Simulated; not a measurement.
# Effective band structure of Be2B with a Be vacancy, part 2 of 3

Aim: the bands of Be2B with a Be vacancy unfolded onto the small cell's zone, to see what the defect does to them.

DFT, PBEsol, plane-wave PAW, default files, scalar-relativistic.

So far. Step 2 (The host crystal): At this lattice the functional leaves a pressure of -9.9 GPa, which narrows the bands against the functional's own equilibrium. Step 2 (The host crystal): The run ends at a pressure of -9.90 GPa.

**4. Unfolding onto the small cell**

The supercell folds the bands of 8 small cells together. Projecting each state on the small cell's wave vectors undoes that and gives the initial-state part of what angle-resolved photoemission maps, without matrix elements.

input.yaml reads:

```yaml
crystal:
  lattice:
    - [0.0, -4.67, -4.67]
    - [4.67, 4.67, 0.0]
    - [4.67, 0.0, 4.67]
  atoms:
    - { symbol: B, position: [0.5003408297, -0.0003408297, 0.001022489] }
    - { symbol: B, position: [0.4887230489, 0.4962410163, -0.0037589837] }
    - { symbol: B, position: [0.5003408297, -0.0003408297, 0.4996591703] }
    - { symbol: B, position: [0.5003408297, 0.501022489, 0.4996591703] }
    - { symbol: B, position: [0.0037589837, 0.0112769511, -0.0037589837] }
    - { symbol: B, position: [0.0037589837, 0.4962410163, -0.0037589837] }
    - { symbol: B, position: [-0.001022489, -0.0003408297, 0.4996591703] }
    - { symbol: B, position: [0.0037589837, 0.4962410163, 0.5112769511] }
    - { symbol: Be, position: [0.1258053394, 0.3741946606, 0.3758053394] }
    - { symbol: Be, position: [0.1258053394, 0.8758053394, 0.3758053394] }
    - { symbol: Be, position: [0.125, 0.375, 0.875] }
    - { symbol: Be, position: [0.1258053394, 0.8758053394, 0.8741946606] }
    - { symbol: Be, position: [0.6241946606, 0.3741946606, 0.3758053394] }
    - { symbol: Be, position: [0.625, 0.875, 0.375] }
    - { symbol: Be, position: [0.6241946606, 0.3741946606, 0.8741946606] }
    - { symbol: Be, position: [0.6241946606, 0.8758053394, 0.8741946606] }
    - { symbol: Be, position: [0.3765574406, 0.1234425594, 0.1265574406] }
    - { symbol: Be, position: [0.3765574406, 0.6265574406, 0.1265574406] }
    - { symbol: Be, position: [0.375, 0.125, 0.625] }
    - { symbol: Be, position: [0.3765574406, 0.6265574406, 0.6234425594] }
    - { symbol: Be, position: [0.8734425594, 0.1234425594, 0.1265574406] }
    - { symbol: Be, position: [0.8734425594, 0.1234425594, 0.6234425594] }
    - { symbol: Be, position: [0.8734425594, 0.6265574406, 0.6234425594] }
kpoints:
  mp_grid: { grid: [6, 6, 6] }
scf:
  occupations: { method: fermi_dirac, width: 0.05 }
  n_extra_bands: 24
hamiltonian:
  xc: pbesol
  pseudopotentials: { kind: paw }
output:
  forces: true
  stress: true
  dos:
    projected:
      site_lists:
        B1: [0, 2, 3, 6]
        B2: [1, 4, 5, 7]
        Be9: [8, 9, 11, 12, 14, 15]
        Be11: [10]
        Be14: [13]
        Be17: [16, 17, 19, 20, 21, 22]
        Be19: [18]
    de: 0.05
    e_range: [-30, 12]
    method: { smearing: { sigma: 0.1, scheme: gaussian } }
  eigenstates:
    kpoints:
      - [0.0, 0.0, 0.0]
      - [-0.1, 0.1, 0.0]
      - [-0.2, 0.2, 0.0]
      - [-0.3, 0.3, 0.0]
      - [-0.4, 0.4, 0.0]
      - [-0.5, 0.5, 0.0]
      # [... 31 more points ...]
      - [0.0, 0.25, 0.25]
      - [0.0, 0.125, 0.125]
    e_range: [-9.0, 4.0]
    unfold: { supercell_matrix: [[-2, 0, 0], [0, 0, 2], [0, 2, 0]] }
```

On the command line:

```console
$ dft run input.yaml --threads 4 --pin off --max-ram 12288MiB --backend cpu --events-out ev --progress --plain --runs-dir out
```

Numbers of over 12 decimals in the logs are rounded to 6 here.

The program printed:

```text
[...]
Crystal: 23 atoms, lattice volume = 203.695 Å³
Basis set: ecut = 420 eV, 3943 PW (Γ), exchange–correlation on 90×90×90 points (8 copies of the dense FFT grid, shifted against one another)
Bands: 51, of which v1, the nominal top of the filled ones, is band 27 counted from 1 (26 counted from 0)
Symmetry: 24 space group operations
[...]
k-points: 16 of 216 (time reversal used)
[...]
SCF iter   1: F=—  HF=-2571.959235 eV  |F-HF|=—  |Δ(HF+E_count)|=         —  Δρ=3.64e-3  dr2=4.96e-2  ethr=1.77e-3  ⟨swp⟩=7.4  Hψ=4732  notcnv=0  defer=113
[...]
SCF iter   6: F=-2571.942855 eV  HF=-2571.942855 eV  |F-HF|=1.11e-8  |Δ(HF+E_count)|=   1.17e-7  Δρ=3.94e-6  dr2=5.07e-8  ethr=1.85e-10  ⟨swp⟩=13.4  Hψ=4642  notcnv=0
SCF 1 converged in 6 iterations: F = -2571.942855 eV  dr2 = 5.07e-8
[...]
NSCF: frozen V_eff on 39 k-points
SCF converged after 6 iterations
Free energy (F): -2571.942855 eV
[...]
Internal energy: -2571.890370 eV  (E = F + TS)
E sigma→0 (E₀):  -2571.916613 eV
Entropy (-TS):   -0.052485 eV (-2.282 meV/atom)
Fermi energy:    5.832374 eV
[...]
--- Forces (eV/Å), atoms counted from 1 ---
  atom   1  B     -0.00477513     0.00477513    -0.00477513
  atom   2  B      0.00822958    -0.00822958    -0.00822958
  atom   3  B      0.00477513     0.00477513     0.00477513
  atom   4  B     -0.00477513    -0.00477513     0.00477513
  atom   5  B     -0.00822958    -0.00822958     0.00822958
  atom   6  B      0.00822958     0.00822958     0.00822958
  atom   7  B      0.00477513    -0.00477513    -0.00477513
  atom   8  B     -0.00822958     0.00822958    -0.00822958
  atom   9  Be     0.00000000     0.00156578     0.00000000
  atom  10  Be    -0.00156578    -0.00000000    -0.00000000
  atom  11  Be     0.00000000     0.00000000    -0.00000000
  atom  12  Be     0.00000000     0.00000000     0.00156578
  atom  13  Be     0.00000000     0.00000000    -0.00156578
  atom  14  Be     0.00000000     0.00000000     0.00000000
  atom  15  Be     0.00156578     0.00000000     0.00000000
  atom  16  Be     0.00000000    -0.00156578    -0.00000000
  atom  17  Be    -0.00000000     0.00028293     0.00000000
  atom  18  Be    -0.00028293    -0.00000000     0.00000000
  atom  19  Be    -0.00000000    -0.00000000    -0.00000000
  atom  20  Be    -0.00000000     0.00000000     0.00028293
  atom  21  Be    -0.00000000    -0.00000000    -0.00028293
  atom  22  Be     0.00028293     0.00000000     0.00000000
  atom  23  Be    -0.00000000    -0.00028293    -0.00000000
  max |Σ_I F_I| component: 3.62e-17 eV/Å
--- Stress (GPa, compression-positive) ---
       -9.664770      -0.000000      -0.000000
        0.000000      -9.664770      -0.000000
       -0.000000      -0.000000      -9.664770
  P = ⅓ Tr σ = -9.6648 GPa (-96.648 kbar)
--- Band table (eV; the first three rows and the last of 16) ---
  k-point 0: bands = [... 23 lower, 6.4057, 6.4521, 6.4521, 6.8127, 6.8127, 6.8127, 8.5656, 8.5656, ... 20 higher]
  k-point 1: bands = [... 23 lower, 6.0347, 6.2487, 6.2487, 6.3221, 6.7737, 6.7737, 7.5845, 8.3153, ... 20 higher]
  k-point 2: bands = [... 23 lower, 5.1072, 5.2826, 5.6525, 5.6525, 6.0472, 6.8806, 6.8806, 7.8445, ... 20 higher]
  k-point 15: bands = [... 23 lower, 4.5857, 4.6681, 4.8475, 5.1311, 5.6994, 6.2336, 6.2447, 6.6888, ... 20 higher]
```

It took 8.6 s on 4 threads of AMD EPYC 9R14 (Zen 4), shared host; peak memory 0.78 GiB; 32 s of CPU time.

Numbers from this step:

| Item | Value |
| --- | --- |
| smearing term TS | 0.05249 eV |
| pressure | -9.665 GPa |
| zero of energy | Fermi level |
| share of occupied states in no projected shell | 0.0799 of the occupied states in the window |
| DOS at the Fermi level | 6.322 states/eV/cell |

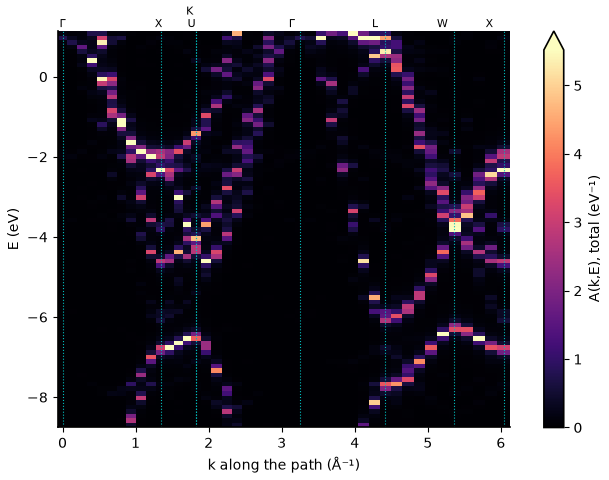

A(k,E), total over k along the path and E. Zero: Fermi level.

Peaks of A(k,E) at the labelled points: for each region the eleven nearest the zero at most, each over 6 % of that point's highest, and the highest may be left out; weight and spread sum the levels within three half widths or 0.3 eV, so near peaks share levels. Peaks of the spectral function:

```csv
point,weight on,E (eV),A (1/eV),weight near the peak,rms spread of levels (eV)
X,total,-6.8,5.259,0.854,0
X,total,-6.04,0.85,0.178,0.078
X,total,-5.88,0.423,0.178,0.078
X,total,-4.64,4.251,0.665,0
X,total,-3.76,1.776,0.275,0
X,total,-2.34,6.348,0.999,0
X,total,-1.94,5.997,0.941,0
U,total,-6.5,5.959,0.936,0
U,total,-4.32,6.029,1.729,0.134
U,total,-4.06,5.293,1.757,0.141
U,total,-3.48,0.555,0.078,0.013
U,total,-2.8,0.437,0.065,0
U,total,-2.04,0.689,0.101,0.03
U,total,-1.44,5.097,0.812,0.031
K,total,-6.5,5.959,0.936,0
K,total,-4.32,6.029,1.729,0.134
K,total,-4.06,5.293,1.757,0.141
K,total,-3.48,0.555,0.078,0.013
K,total,-2.8,0.437,0.065,0
K,total,-2.04,0.689,0.101,0.03
K,total,-1.44,5.097,0.812,0.031
L,total,-7.72,6.207,0.974,0.001
L,total,-6.8,0.712,0.109,0
L,total,-6.04,4.247,0.864,0.073
L,total,-5.88,1.673,0.864,0.073
L,total,0.58,6.696,1.247,0.023
L,total,0.98,4.612,0.704,0
W,total,-6.26,6.206,0.981,0
W,total,-3.78,7.107,2.329,0.081
W,total,-3.66,5.627,2.329,0.081
W,total,-3.32,2.713,0.725,0.134
W,total,-2.48,0.814,0.147,0.055
W,total,-1.88,0.47,0.07,0
```

The DOS has structure finer than the step of the table below, so its rows give means over 1 eV, whole bins alone (the curve runs from -12.6 to 7.83 eV). Peaks (eV: height): total -1.9: 12.1, 5.5: 17.1, 5.9: 11.1, 6.7: 11.7; B 2p -2.3: 6.78, -1.9: 9.40, -1.2: 7.63, -0.6: 6.09; B 2s -7.8: 3.48, -7.3: 4.42, -6.8: 5.86, -3.7: 0.955; Be 2s -7.8: 1.86, 5.1: 2.43, 5.5: 3.51, 6.7: 2.03; Be 2p* 5.1: 7.23, 5.5: 12.6, 5.9: 8.98, 6.7: 8.61.

* holds the states left over by the projection beside any projected weight of its own. The DOS by E, zero at the Fermi level; means over each step; values in states/eV/cell:

```csv
E (eV),total,B 2p,B 2s,Be 2s,Be 2p*
-12,0,0,0,0,0
-11,0.334,0.0135,0.104,0.214,0.00196
-10,2.12,0.236,0.719,1.14,0.0192
-9,2.94,0.474,1.18,1.24,0.0449
-8,4.44,0.645,2.27,1.41,0.113
-7,5.53,0.499,3.85,0.905,0.271
-6,1.50,0.607,0.608,0.211,0.0738
-5,4.13,2.80,0.410,0.697,0.226
-4,5.98,3.98,0.765,0.845,0.390
-3,6.99,4.95,0.641,0.802,0.597
-2,9.17,6.97,0.535,0.596,1.06
-1,7.60,5.91,0.361,0.284,1.04
0,6.57,5.27,0.236,0.145,0.920
1,4.41,3.65,0.118,0.0616,0.573
2,2.11,1.83,0.0373,0.0143,0.227
3,0.209,0.179,0.00187,2.1e-4,0.0283
4,1.17,0.0266,0.0907,0.0919,0.964
5,7.40,0.233,0.262,1.72,5.19
6,9.30,0.498,0.196,1.35,7.26
7,8.92,0.657,0.223,1.37,6.67
```

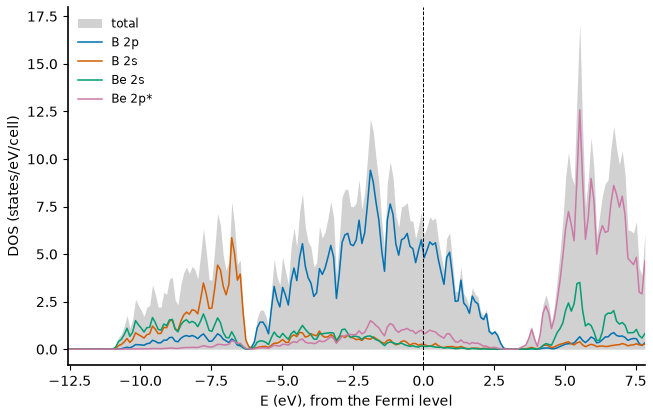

DOS against E.

This run's widths, added to any smearing of the DOS itself: Gaussian 0.1 eV, Lorentzian 0.1 eV plus 0.08 an eV of depth. Table of intensity by binding energy, zero at the Fermi level; values in % of the maximum within 13 eV:

```csv
binding energy (eV),21.2 eV,100 eV,150 eV,1486.7 eV,5414.7 eV
-1,2.09,2.01,1.68,1.06,0.994
0,37.9,26.3,19.7,7.80,6.63
1,79.0,56.4,42.7,17.7,15.2
2,91.8,72.0,56.4,27.7,24.7
3,62.9,59.3,49.1,29.9,27.7
4,52.8,56.7,48.6,33.1,31.2
5,38.2,42.4,36.6,25.3,23.9
6,17.5,36.1,34.5,31.5,31.1
7,29.5,99.9,99.9,99.6,99.5
8,25.9,78.5,77.6,75.0,74.3
9,18.5,52.0,50.9,47.9,47.1
10,11.7,33.1,32.3,30.0,29.3
11,4.08,11.6,11.3,10.5,10.2
12,-,4.00,3.90,3.62,3.55
```

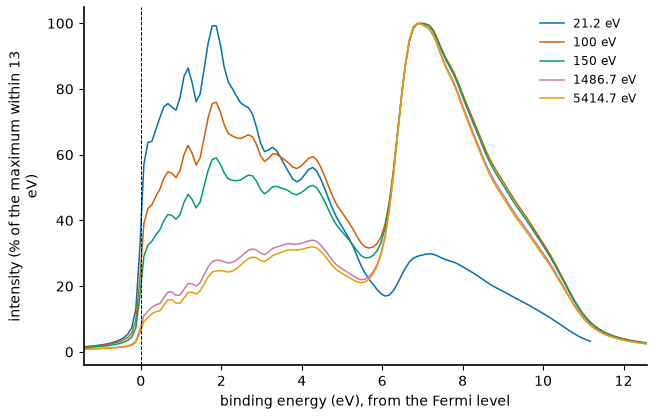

Intensity against binding energy.

Maxima picked by a test of local sharpness, so broad peaks and shoulders can be missing; peaks within 0.45 eV of a curve's cut are left out. Valence peaks, by row:

```csv
photon energy (eV),binding energy (eV),height (% of the maximum within 13 eV),main shell,its share (%)
21.2,7.2,29.87,B 2s,56.49
21.2,4.25,56.17,B 2p,81.78
21.2,3.25,62.23,B 2p,84.29
21.2,1.85,100,B 2p,89.54
21.2,1.15,86.59,B 2p,90.48
21.2,0.65,75.6,B 2p,90.67
21.2,0.15,63.86,B 2p,91.83
100,6.95,100,B 2s,85.07
100,4.25,59.49,B 2p,43.27
100,3.3,60.38,B 2p,48.57
100,2.7,66.1,B 2p,54.04
100,1.85,76.38,B 2p,65.68
100,1.2,62.91,B 2p,69.34
100,0.7,54.98,B 2p,69.55
150,6.9,100,B 2s,87.48
150,4.25,50.72,B 2s,43.55
150,3.35,50.43,B 2s,40.86
150,2.7,53.91,B 2p,44.5
150,1.85,59.28,B 2p,56.83
150,1.2,48.08,B 2p,60.92
150,0.7,42.01,B 2p,61.13
1487,6.9,100,B 2s,91.91
1487,4.25,34.02,B 2s,68.21
1487,2.8,31.34,B 2s,65.07
1487,1.9,27.9,B 2s,63.22
1487,1.2,21.05,B 2s,65.69
1487,0.7,18.43,B 2s,67.85
5415,6.9,100,B 2s,92.83
5415,4.25,32,B 2s,73.24
5415,2.8,28.85,B 2s,71.41
5415,2,24.72,B 2s,72.22
5415,1.2,18.34,B 2s,76.15
5415,0.7,16.09,B 2s,78.48
```

Shapes are the site's partial DOS without matrix elements, which overweights lines from ligand s bands. Intensity, B K against emission energy less the core level's binding energy, zero at the Fermi level; read off at these points:

```csv
emission energy less the core level's binding energy (eV),"intensity, B K (% of the unpolarised maximum)"
-12.0,0.516
-11.0,1.09
-10.0,3.33
-9.0,6.23
-8.0,8.24
-7.0,7.76
-6.0,11.2
-5.0,34.9
-4.0,49.5
-3.0,62.0
-2.0,93.6
-1.8,99.4
-1.0,82.4
0.0,39.4
1.0,1.67
```

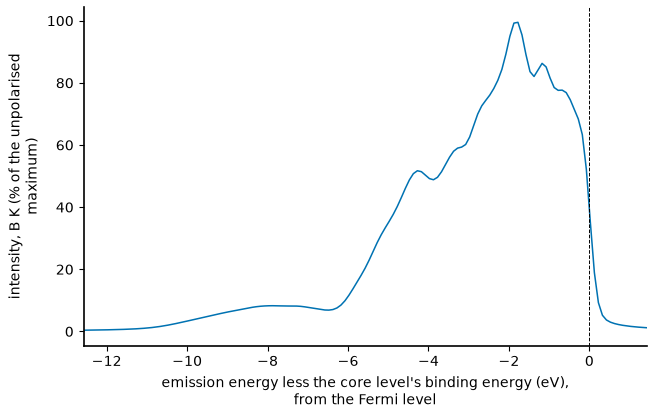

Intensity, B K, plotted against emission energy less the core level's binding energy.

Sums over each group's atoms; left-over states aren't shared out by site. Site centres, by row:

```csv
group,element,shell,occupied states,centre of occupied part (eV),centre up to the window's top (eV)
B1,B,2s,5.722,-6.735,-5.688
B1,B,2p,15.48,-2.904,-1.896
B2,B,2s,5.854,-6.406,-5.413
B2,B,2p,14.22,-2.73,-1.429
Be9,Be,2s,3.366,-6.303,-1.664
Be11,Be,2s,0.5703,-6.63,-3.853
Be14,Be,2s,0.5642,-6.544,-1.53
Be17,Be,2s,3.349,-6.621,-1.98
Be19,Be,2s,0.5691,-6.5,-1.412
```

Recipe: projected DOS times atomic cross section and asymmetry factor (unpolarised light, 54.7° from the beam), occupied states only, Fermi edge at 77 K, a Lorentzian width of 0.1 eV growing by 0.08 eV per eV of binding energy, and a resolution of 0.1 eV. Curves are cut 10 eV under the photon energy, above any shell that the free atom's threshold puts out of reach, or at the lower edge of the window: 11.2 eV at 21.2 eV, 12.6 eV at 100 eV, 12.6 eV at 150 eV, 12.6 eV at 1486.7 eV and 12.6 eV at 5414.7 eV. A star in tables and legends marks shells that hold the states left over by the projection (8.0 % of the filled ones), a stand-in for orbitals that the files don't project on. Matrix elements of the solid and inelastic losses aren't modelled, nor non-dipole terms, which matter above 3 keV.

Share of each shell in the spectrum's area (%), by photon energy:

```csv
shell,21.2 eV,100 eV,150 eV,1486.7 eV,5414.7 eV
B 2s,14.3,51.3,58.3,78.2,81.7
B 2p,73.7,30.6,22.9,3.4,1.0
Be 2s,9.0,17.2,18.1,18.3,17.3
Be 2p*,3.0,0.9,0.6,0.1,0.0
```

Cross sections used, in Mb an electron:

```csv
shell,21.2 eV,100 eV,150 eV,1486.7 eV,5414.7 eV
B 2s,0.80,0.12,0.050,1.4e-4,2.8e-6
B 2p,1.6,0.027,0.0076,2.4e-6,1.4e-8
Be 2s,0.70,0.054,0.021,4.6e-5,8.1e-7
Be 2p*,0.45,0.0054,0.0015,3.4e-7,1.7e-9
```

States with weight above 0.08 nearest the zero at Γ of the zone, within the window kept, -8.9 to 1.1 eV (levels that the program groups as degenerate share a row):

```csv
E (eV),"weight, total"
0.98,0.12
```

States with weight above 0.08 nearest the zero at X of the zone, within the window kept, -8.9 to 1.1 eV (levels that the program groups as degenerate share a row):

```csv
E (eV),"weight, total"
-6.81,0.85
-6.04,0.12
-4.64,0.67
-3.76,0.28
-2.35,1.00
-1.93,0.94
```

States with weight above 0.08 nearest the zero at U of the zone, within the window kept, -8.9 to 1.1 eV (levels that the program groups as degenerate share a row):

```csv
E (eV),"weight, total"
-6.50,0.94
-4.32,0.92
-4.05,0.81
-2.04,0.10
-1.44,0.79
```

States with weight above 0.08 nearest the zero at K of the zone, within the window kept, -8.9 to 1.1 eV (levels that the program groups as degenerate share a row):

```csv
E (eV),"weight, total"
-6.50,0.94
-4.32,0.92
-4.05,0.81
-2.04,0.10
-1.44,0.79
```

The largest force component on a free atom is 0.008 eV/Å, so the atoms are at rest for these settings too. At the Fermi level the DOS is 6.32 states/eV a cell.

[end of part 2 of 3]

[Logs are printed without paths, hosts, clocks, repeated set-up lines and the standing remarks that a program may print on its own settings, such as how far it seeks lower states.]

[Hosts, paths, dates, database ids (printed as entryN), source tags and the programs' standing remarks are cut or masked in the printed files.]

[Maps of the electrostatic potential energy from the program leave out the sawtooth potential of an applied field or a dipole correction, so their vacuum need not be flat; work functions include it.]
